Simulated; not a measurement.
# Geometry relaxation, with input and output: AsH$_{3}$

System: AsH$_{3}$.
Method: RKS PBE0-D4/def2-TZVP.

Figures and captions count atoms from 1; the log counts them from 0 in places.

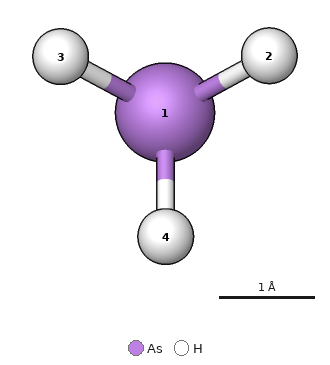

Figure 1. The input geometry (ball-and-stick view, seen on its broad side; atoms are numbered from 1 in the order of the input). Bond lengths as drawn: As–H 1.52 to 1.53 Å.

Input
```yaml
crystal:
  periodic: [false, false, false]
  atoms:
    - {symbol: As, position_ang: [-0.546256, -0.371117, 1.562787]}
    - {symbol: H, position_ang: [0.922653, -0.709532, 1.380886]}
    - {symbol: H, position_ang: [-0.297158, 1.116500, 1.388853]}
    - {symbol: H, position_ang: [-0.392774, -0.275238, 3.082841]}
basis:
  gaussian: {orbitals: def2-TZVP}
hamiltonian: {xc: pbe0, dispersion: d4}
relax: {f_tol: 0.005, max_steps: 200}
```

Run on 4 threads of AMD EPYC, 31 GiB of memory available, shared host.

Run as:
```bash
dft run in.yaml --threads 4 --pin off --events-out ev --progress --plain --max-ram 9574MiB
```

Log
```
Functional definition: PBE0
  name "PBE0"
  cite "Adamo & Barone, J. Chem. Phys. 110, 6158 (1999) doi:10.1063/1.478522"
  cite "Perdew, Burke & Ernzerhof, Phys. Rev. Lett. 77, 3865 (1996) doi:10.1103/PhysRevLett.77.3865"
  parent pbe
  parameter a = 0.25
  parameter kappa = 0.804
  parameter beta = 0.06672455060314922
  exchange = (1 - a)*pbe_x(kappa = kappa, mu = beta*pi^2/3) + a*exact_x
  correlation = pbe_c(beta = beta)
555 factors; their error is unknown
mean field evaluation 1: about -60881.9007 eV, gradient 1.1e1 eV
mean field evaluation 2: about -60882.0530 eV, gradient 5.9e0 eV
mean field evaluation 4: about -60882.0941 eV, gradient 3.2e-1 eV
mean field evaluation 8: about -60882.3428 eV, gradient 1.4e-2 eV
mean field -60882.34277869 eV, -2237.3848295828 hartree, gradient 5.1e-6 eV, S^2 0.000000; 0 other end points of the search recorded, 0 dependent functions left out
the calculation of the forces begins
reference -60882.34280008 eV, -2237.3848303688 hartree; 18, 18 occupied and 48, 48 virtual orbitals, 555 factors
relax step   1: F+E_penalty+E_count = -60882.36985434 eV  Δ(F+E_penalty+E_count) = +0.000e0 eV  max|allowed force component| = 1.781e-1 eV/Å  Δτ_max = 0.0000 Å  (22 SCF iters, accepted)
these checks for a lower state are left out or cut short: starts, cluster_reference, orbital_swaps, neighbouring_geometries, increment
555 factors; their error is unknown
mean field evaluation 16: about -60882.0953 eV, gradient 6.7e-4 eV
mean field -60882.34384301 eV, -2237.3848686958 hartree, gradient 7.8e-6 eV, S^2 0.000000; 0 other end points of the search recorded, 0 dependent functions left out
the calculation of the forces begins
reference -60882.34386439 eV, -2237.3848694815 hartree; 18, 18 occupied and 48, 48 virtual orbitals, 555 factors
relax step   2: F+E_penalty+E_count = -60882.37092788 eV  Δ(F+E_penalty+E_count) = -1.074e-3 eV  max|allowed force component| = 2.231e-2 eV/Å  Δτ_max = 0.0088 Å  (28 SCF iters, accepted)
these checks for a lower state are left out or cut short: starts, cluster_reference, orbital_swaps, neighbouring_geometries, increment
555 factors; their error is unknown
mean field -60882.34397131 eV, -2237.3848734108 hartree, gradient 7.8e-6 eV, S^2 0.000000; 0 other end points of the search recorded, 0 dependent functions left out
the calculation of the forces begins
reference -60882.34399269 eV, -2237.3848741966 hartree; 18, 18 occupied and 48, 48 virtual orbitals, 555 factors
relax step   3: F+E_penalty+E_count = -60882.37105263 eV  Δ(F+E_penalty+E_count) = -1.248e-4 eV  max|allowed force component| = 2.276e-3 eV/Å  Δτ_max = 0.0043 Å  (28 SCF iters, accepted)
555 factors; their error is unknown
mean field evaluation 32: about -60882.3440 eV, gradient 6.2e-5 eV
```

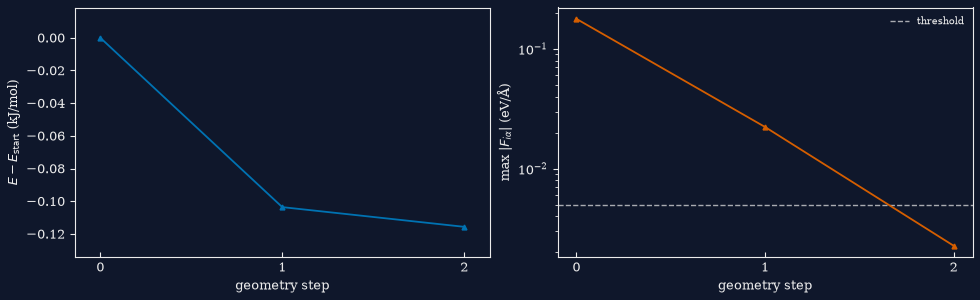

Figure 2. Progress of the relaxation, step by step (the first geometry is step 0 here and step 1 in the log). The atom that moves furthest after the best rigid fit is As1 (0.007 Å). Largest moves by element: As 0.007 Å, H 0.005 Å. Among the contacts that change: As1–H4 1.531 → 1.522 Å. The energy falls by 0.12 kJ/mol in 2 geometry steps. The largest force component goes from 0.18 to 0.0023 eV/Å. (Atoms are counted from 1 in the order of the input.)

```
mean field -60882.34397131 eV, -2237.3848734108 hartree, gradient 7.7e-6 eV, S^2 0.000000; 1 other end points of the search recorded, 0 dependent functions left out
the calculation of the forces begins
reference -60882.34399269 eV, -2237.3848741966 hartree; 18, 18 occupied and 48, 48 virtual orbitals, 555 factors
Total energy: -60882.37107402 eV, -2237.3858694168 hartree
Atom 0 at    -0.550827    -0.374193     1.567259 Å, force     0.002276     0.001515     0.001232 eV/Å
Atom 1 at     0.922821    -0.705167     1.381318 Å, force    -0.001529    -0.000058     0.000303 eV/Å
Atom 2 at    -0.293059     1.114978     1.389268 Å, force    -0.000638    -0.001391     0.000297 eV/Å
Atom 3 at    -0.392469    -0.275004     3.077522 Å, force    -0.000109    -0.000065    -0.001831 eV/Å
Dipole moment:     0.052809     0.035137     0.032046 e Å
```

Trajectory as extended XYZ (Å, eV, eV/Å), 3 frames, from step=1 to step=3
```
4
Properties=species:S:1:pos:R:3:forces:R:3 step=1 energy=-60882.36985
As   -0.5463   -0.3711    1.5628   -0.0864  -0.0585   0.1781
H     0.9227   -0.7095    1.3809    0.0613   0.0160  -0.0074
H    -0.2972    1.1165    1.3889    0.0382   0.0506  -0.0072
H    -0.3928   -0.2752    3.0828   -0.0131  -0.0080  -0.1635
4
Properties=species:S:1:pos:R:3:forces:R:3 step=2 energy=-60882.37093
As   -0.5526   -0.3754    1.5670    0.0092   0.0060   0.0223
H     0.9214   -0.7011    1.3811    0.0111  -0.0218  -0.0017
H    -0.2899    1.1121    1.3891   -0.0158   0.0186  -0.0016
H    -0.3924   -0.2750    3.0781   -0.0044  -0.0029  -0.0190
4
Properties=species:S:1:pos:R:3:forces:R:3 step=3 energy=-60882.37105
As   -0.5508   -0.3742    1.5673    0.0023   0.0015   0.0012
H     0.9228   -0.7052    1.3813   -0.0015  -0.0001   0.0003
H    -0.2931    1.1150    1.3893   -0.0006  -0.0014   0.0003
H    -0.3925   -0.2750    3.0775   -0.0001  -0.0001  -0.0018
```

Results in brief

- outcome: converged
- total energy: −60882.3711 eV
- mean-field energy: −60882.3440 eV
- dispersion energy: −0.0271 eV
- SCF solution under orbital rotations: stable
- largest force (length of the vector) at the end: 0.003 eV/Å
- dipole moment: 0.34 D
- wall time: 0.65 s (CPU time 1.9 s)
- peak memory: 0.41 GiB
